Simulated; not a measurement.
# C₃H₉ClO₃Ti: one molecule under many settings

Aim: run C₃H₉ClO₃Ti under a spread of inputs, and see what each costs and gives.

Method: the settings change from run to run; program: unnamed code, Gaussian basis.

## (1) The relaxed structure

An earlier PBE0-D4 in a triple-zeta def2 set relaxation fixed the geometry.

17 atoms, charge 0, spin multiplicity 1.

Atoms are counted from 1 here; the program's logs count them from 0.

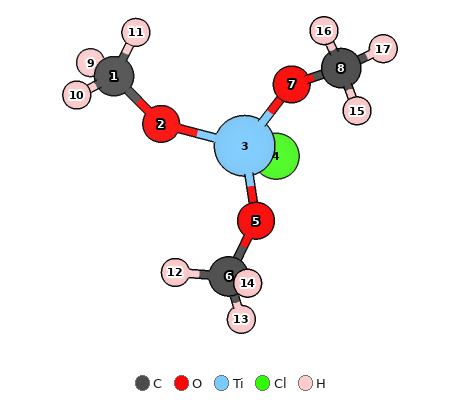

The geometry (carbon dark grey, oxygen red, titanium blue, chlorine green, hydrogen pink); atoms are numbered from 1 in the order of the file.

Coordinates:

```xyz
17

C     0.8884    0.3819    2.6518
O     1.0767    0.0667    1.3079
Ti    0.4827   -0.7358   -0.1519
Cl    1.6926   -2.5801   -0.5388
O     0.6264    0.3666   -1.5275
C     1.1483    1.5443   -2.0582
O    -1.2153   -1.1773    0.0712
C    -2.5127   -1.2067   -0.4357
H     1.6157   -0.1592    3.2646
H     1.0334    1.4557    2.8057
H    -0.1203    0.1113    2.9816
H     1.6299    2.1465   -1.2804
H     1.8886    1.3073   -2.8283
H     0.3470    2.1337   -2.5146
H    -2.5894   -0.6152   -1.3542
H    -3.2101   -0.8012    0.3039
H    -2.8008   -2.2389   -0.6570
```

## (2) wB97X-V/pcseg-2

This run has unrestricted orbitals, atoms shaken by 0.03 Å.

Contents of in.yaml:

```yaml
crystal:
  periodic: [false, false, false]
  atoms:
    - {symbol: C, position_ang: [0.862791, 0.347147, 2.609489]}
    - {symbol: O, position_ang: [1.168066, 0.102671, 1.368009]}
    - {symbol: Ti, position_ang: [0.457644, -0.756520, -0.153996]}
    - {symbol: Cl, position_ang: [1.661932, -2.571285, -0.600588]}
    - {symbol: O, position_ang: [0.704808, 0.326325, -1.536667]}
    - {symbol: C, position_ang: [1.119013, 1.528945, -2.129981]}
    - {symbol: O, position_ang: [-1.205643, -1.109598, 0.051970]}
    - {symbol: C, position_ang: [-2.525251, -1.200930, -0.442103]}
    - {symbol: H, position_ang: [1.673480, -0.144583, 3.312142]}
    - {symbol: H, position_ang: [1.040158, 1.440540, 2.764541]}
    - {symbol: H, position_ang: [-0.153910, 0.148972, 3.015866]}
    - {symbol: H, position_ang: [1.652474, 2.162324, -1.291953]}
    - {symbol: H, position_ang: [1.872799, 1.286330, -2.746028]}
    - {symbol: H, position_ang: [0.373382, 2.148446, -2.529276]}
    - {symbol: H, position_ang: [-2.574076, -0.623032, -1.353280]}
    - {symbol: H, position_ang: [-3.242021, -0.790307, 0.371090]}
    - {symbol: H, position_ang: [-2.799157, -2.236109, -0.698230]}
basis:
  gaussian: {orbitals: pcseg-2}
magnetization: {spin_polarized: true, initial_magnetization: 0}
hamiltonian: {xc: {name: wB97X-V}}
```

Run with:

```bash
$ dft run in.yaml --threads 4 --pin off --events-out ev --progress --plain --max-ram 66560MiB --backend cuda --devices 0, --max-vram 37GiB
```

Output:

```text
Functional definition: wB97X-V
  name "wB97X-V"
  cite "Mardirossian & Head-Gordon, Phys. Chem. Chem. Phys. 16, 9904 (2014) doi:10.1039/C3CP54374A"
  cite "Becke, J. Chem. Phys. 107, 8554 (1997) doi:10.1063/1.475007"
  cite "Vydrov & Van Voorhis, J. Chem. Phys. 133, 244103 (2010) doi:10.1063/1.3521275"
  parameter omega = 0.3/bohr
  parameter cx = 0.167
  parameter cx1 = 0.603
  parameter cx2 = 1.194
  parameter css0 = 0.556
  parameter css1 = -0.257
  parameter cos0 = 1.219
  parameter cos1 = -1.850
  parameter b = 6.0
  parameter c = 0.01
  exchange = spin_sum(e_x_unif_sr(omega)*poly(b97_u_x, 1 - cx, cx1, cx2)) + cx*exact_x_sr(omega) + exact_x_lr(omega)
  correlation = spin_sum(e_c_pw_same_spin*poly(b97_u_same, css0, css1))
      + integral(e_c_pw_opposite_spin*poly(b97_u_opposite, cos0, cos1)) + vv10(b, c)
2166 factors; their error is unknown
491 factors; integrals over basis functions are off by at most 2.5e-5 eV
mean field evaluation 1: about -45023.8022 eV, gradient 6.1e1 eV
mean field evaluation 2: about -44920.3192 eV, gradient 2.2e2 eV
mean field evaluation 4: about -45037.6203 eV, gradient 8.2e0 eV
mean field evaluation 8: about -45037.8862 eV, gradient 4.4e-1 eV
mean field evaluation 16: about -45037.9597 eV, gradient 1.2e-3 eV
mean field -45037.95967566 eV, -1655.1144902549 hartree, gradient 7.7e-5 eV, S^2 0.000000; 0 other end points of the search recorded, 0 dependent functions left out
reference -45037.95967218 eV, -1655.1144901271 hartree; 45, 45 occupied and 351, 351 virtual orbitals, 2166 factors
Total energy: -45037.95967218 eV, -1655.1144901271 hartree
```

Run time: 9.5 s. Hardware: 1 × H100 (card shared with other runs) with 4 threads of AMD EPYC 7R13, shared host; peak host memory 1.2 GiB.

⟨S²⟩ 0.000.

## (3) BHLYP/def2-SVPD

Options: atoms shaken by 0.08 Å, density fitting with def2-universal-jkfit, D3(BJ) with three-body dispersion, relativity set to none.

Contents of in.yaml:

```yaml
crystal:
  periodic: [false, false, false]
  atoms:
    - {symbol: C, position_ang: [0.929498, 0.377331, 2.670635]}
    - {symbol: O, position_ang: [1.000626, -0.056883, 1.444531]}
    - {symbol: Ti, position_ang: [0.584463, -0.769969, -0.242450]}
    - {symbol: Cl, position_ang: [1.742220, -2.458084, -0.510964]}
    - {symbol: O, position_ang: [0.709546, 0.362245, -1.469741]}
    - {symbol: C, position_ang: [1.147692, 1.619276, -2.036182]}
    - {symbol: O, position_ang: [-1.275632, -1.241615, 0.028539]}
    - {symbol: C, position_ang: [-2.417005, -1.142357, -0.454457]}
    - {symbol: H, position_ang: [1.621299, -0.157770, 3.337486]}
    - {symbol: H, position_ang: [1.084328, 1.290254, 2.744652]}
    - {symbol: H, position_ang: [-0.114608, 0.144141, 2.785059]}
    - {symbol: H, position_ang: [1.617496, 2.244062, -1.345505]}
    - {symbol: H, position_ang: [1.827737, 1.165702, -2.781155]}
    - {symbol: H, position_ang: [0.324976, 2.161999, -2.641806]}
    - {symbol: H, position_ang: [-2.605520, -0.558153, -1.364579]}
    - {symbol: H, position_ang: [-3.159177, -0.897934, 0.267843]}
    - {symbol: H, position_ang: [-2.746224, -2.147225, -0.587564]}
basis:
  gaussian: {orbitals: def2-SVPD, fitting: {mean_field: def2-universal-jkfit}}
hamiltonian: {xc: {name: BHLYP}, dispersion: d3bjatm, pseudopotentials: {relativity: none}}
output: {forces: true}
```

Run with:

```bash
$ dft run in.yaml --threads 4 --pin off --events-out ev --progress --plain --max-ram 66560MiB --backend cpu
```

Output, cut to the lines that bear on the results:

```text
Functional definition: BHLYP
  name "BHLYP"
  cite "Becke, J. Chem. Phys. 98, 1372 (1993) doi:10.1063/1.464304"
  cite "Becke, Phys. Rev. A 38, 3098 (1988) doi:10.1103/PhysRevA.38.3098"
  cite "Lee, Yang & Parr, Phys. Rev. B 37, 785 (1988) doi:10.1103/PhysRevB.37.785"
[...]
1010 factors; integrals over basis functions are off by at most 2.6e-1 eV
[...]
mean field -45019.81396890 eV, -1654.4476478313 hartree, gradient 2.2e-5 eV, S^2 0.000000; 0 other end points of the search recorded, 0 dependent functions left out
[...]
reference -45019.81422019 eV, -1654.4476570659 hartree; 45, 45 occupied and 217, 217 virtual orbitals, 1010 factors
Total energy: -45020.36542476 eV, -1654.4679134601 hartree
Atom 0 at     0.929498     0.377331     2.670635 Å, force    -2.314655    -8.045270     1.665145 eV/Å
[...]
Atom 7 at    -2.417005    -1.142357    -0.454457 Å, force    -6.274076    -0.754624    -2.351376 eV/Å
Atom 8 at     1.621299    -0.157770     3.337486 Å, force    -0.368941    -0.117273     0.183737 eV/Å
Atom 9 at     1.084328     1.290254     2.744652 Å, force     1.533987     9.171610     0.801500 eV/Å
Atom 10 at    -0.114608     0.144141     2.785059 Å, force    -0.815205     0.289409     2.406255 eV/Å
Atom 11 at     1.617496     2.244062    -1.345505 Å, force     0.712839     0.894330     1.330816 eV/Å
Atom 12 at     1.827737     1.165702    -2.781155 Å, force     0.267645     1.353951     0.112201 eV/Å
Atom 13 at     0.324976     2.161999    -2.641806 Å, force     1.054595    -1.051311     1.443248 eV/Å
Atom 14 at    -2.605520    -0.558153    -1.364579 Å, force     0.328592     0.142811    -0.104142 eV/Å
Atom 15 at    -3.159177    -0.897934     0.267843 Å, force    -0.934689     1.360063     1.040250 eV/Å
Atom 16 at    -2.746224    -2.147225    -0.587564 Å, force    -0.948261    -1.370271    -1.399576 eV/Å
Dipole moment:     0.133439     0.741643    -0.309644 e Å
```

It took 6 s on 4 threads of AMD EPYC 7R13, shared host; peak memory 0.74 GiB.

Largest force 10.829 eV/Å, dipole 3.91 D.

## (4) PBE0/cc-pVDZ

Options: multiplicity 3.

Contents of in.yaml:

```yaml
crystal:
  periodic: [false, false, false]
  atoms:
    - {symbol: C, position_ang: [0.888371, 0.381940, 2.651839]}
    - {symbol: O, position_ang: [1.076715, 0.066690, 1.307872]}
    - {symbol: Ti, position_ang: [0.482665, -0.735761, -0.151932]}
    - {symbol: Cl, position_ang: [1.692571, -2.580088, -0.538797]}
    - {symbol: O, position_ang: [0.626419, 0.366562, -1.527505]}
    - {symbol: C, position_ang: [1.148269, 1.544329, -2.058177]}
    - {symbol: O, position_ang: [-1.215325, -1.177343, 0.071195]}
    - {symbol: C, position_ang: [-2.512742, -1.206693, -0.435714]}
    - {symbol: H, position_ang: [1.615710, -0.159195, 3.264616]}
    - {symbol: H, position_ang: [1.033368, 1.455707, 2.805710]}
    - {symbol: H, position_ang: [-0.120288, 0.111299, 2.981616]}
    - {symbol: H, position_ang: [1.629862, 2.146465, -1.280428]}
    - {symbol: H, position_ang: [1.888609, 1.307332, -2.828298]}
    - {symbol: H, position_ang: [0.346966, 2.133664, -2.514585]}
    - {symbol: H, position_ang: [-2.589450, -0.615208, -1.354225]}
    - {symbol: H, position_ang: [-3.210068, -0.801202, 0.303881]}
    - {symbol: H, position_ang: [-2.800754, -2.238899, -0.656969]}
basis:
  gaussian: {orbitals: cc-pVDZ}
magnetization: {spin_polarized: true, initial_magnetization: 2}
hamiltonian: {xc: {name: PBE0}}
output: {forces: true}
```

Same command.

Output, cut to the lines that bear on the results:

```text
Functional definition: PBE0
  name "PBE0"
  cite "Adamo & Barone, J. Chem. Phys. 110, 6158 (1999) doi:10.1063/1.478522"
  cite "Perdew, Burke & Ernzerhof, Phys. Rev. Lett. 77, 3865 (1996) doi:10.1103/PhysRevLett.77.3865"
  parent pbe
[...]
1815 factors; integrals over basis functions are off by at most 1.2e-3 eV
[...]
mean field -45019.00369367 eV, -1654.4178707655 hartree, gradient 7.7e-6 eV, S^2 2.009026; 8 other end points of the search recorded, 0 dependent functions left out
[...]
reference -45019.00375894 eV, -1654.4178731644 hartree; 46, 44 occupied and 144, 146 virtual orbitals, 1815 factors
Total energy: -45019.00375894 eV, -1654.4178731644 hartree
Atom 0 at     0.888371     0.381940     2.651839 Å, force     0.518606    -0.091912    -0.494053 eV/Å
Atom 1 at     1.076715     0.066690     1.307872 Å, force     0.246537     1.050917     2.261247 eV/Å
[...]
Atom 7 at    -2.512742    -1.206693    -0.435714 Å, force     0.974704     0.147590     0.006967 eV/Å
Atom 8 at     1.615710    -0.159195     3.264616 Å, force     0.148718    -0.177863     0.295182 eV/Å
Atom 9 at     1.033368     1.455707     2.805710 Å, force    -0.030924     0.322411     0.104573 eV/Å
Atom 10 at    -0.120288     0.111299     2.981616 Å, force    -0.348423    -0.110119     0.136475 eV/Å
Atom 11 at     1.629862     2.146465    -1.280428 Å, force     0.215279     0.179890     0.202177 eV/Å
Atom 12 at     1.888609     1.307332    -2.828298 Å, force     0.267307    -0.053494    -0.301496 eV/Å
Atom 13 at     0.346966     2.133664    -2.514585 Å, force    -0.188894     0.196241    -0.242726 eV/Å
Atom 14 at    -2.589450    -0.615208    -1.354225 Å, force    -0.018494     0.105082    -0.269614 eV/Å
Atom 15 at    -3.210068    -0.801202     0.303881 Å, force    -0.260879    -0.008547     0.352660 eV/Å
Atom 16 at    -2.800754    -2.238899    -0.656969 Å, force    -0.207729    -0.445955     0.005027 eV/Å
Dipole moment:    -0.667456     0.601016     0.119370 e Å
```

It took 55 s on 4 threads of AMD EPYC 7R13, shared host; peak memory 1.1 GiB.

Largest force 5.101 eV/Å, dipole 4.35 D, ⟨S²⟩ 2.009.

## (5) wB97M-V/6-31G

Options: charge +1, multiplicity 2, restricted open-shell orbitals.

in.yaml, as its differences from that of step 4:

```diff
@@ -21,5 +21,5 @@
 basis:
-  gaussian: {orbitals: cc-pVDZ}
-magnetization: {spin_polarized: true, initial_magnetization: 2}
-hamiltonian: {xc: {name: PBE0}}
-output: {forces: true}
+  gaussian: {orbitals: 6-31G}
+total_charge: 1
+magnetization: {spin_polarized: false, initial_magnetization: 1}
+hamiltonian: {xc: {name: wB97M-V}}
```

Launched as before.

Output, cut to the lines that bear on the results:

```text
Functional definition: wB97M-V
  name "wB97M-V"
  cite "Mardirossian & Head-Gordon, J. Chem. Phys. 144, 214110 (2016) doi:10.1063/1.4952647"
  cite "Becke, J. Chem. Phys. 107, 8554 (1997) doi:10.1063/1.475007"
  cite "Vydrov & Van Voorhis, J. Chem. Phys. 133, 244103 (2010) doi:10.1063/1.3521275"
  # Of w^i u^j: cxij and so on, Table III.
[...]
  gx(w, u) = 1 - cx + cx01*u + cx10*w
  gss(w, u) = css00 + css04*u^4 + css10*w + css20*w^2 + css43*w^4*u^3
  gos(w, u) = cos00 + cos10*w + (cos20 + cos21*u)*w^2 + (cos60 + cos61*u)*w^6
[...]
      + integral(e_c_pw_mod_opposite_spin*gos(b97_w_opposite, b97_u_opposite)) + vv10(b, c)
1438 factors; integrals over basis functions are off by at most 2.0e-4 eV
455 factors; integrals over basis functions are off by at most 1.0e-5 eV
[...]
mean field -45021.35925789 eV, -1654.5044361543 hartree, gradient 6.6e-6 eV, S^2 0.750000; 13 other end points of the search recorded, 0 dependent functions left out
reference -45021.35934492 eV, -1654.5044393522 hartree; 45, 44 occupied and 69, 70 virtual orbitals, 1438 factors
Total energy: -45021.35934492 eV, -1654.5044393522 hartree
```

Run time: 2.1 min. Hardware: 4 threads of AMD EPYC 7R13, shared host; peak memory 1.1 GiB.

(Part 1 of 2 ends here.)
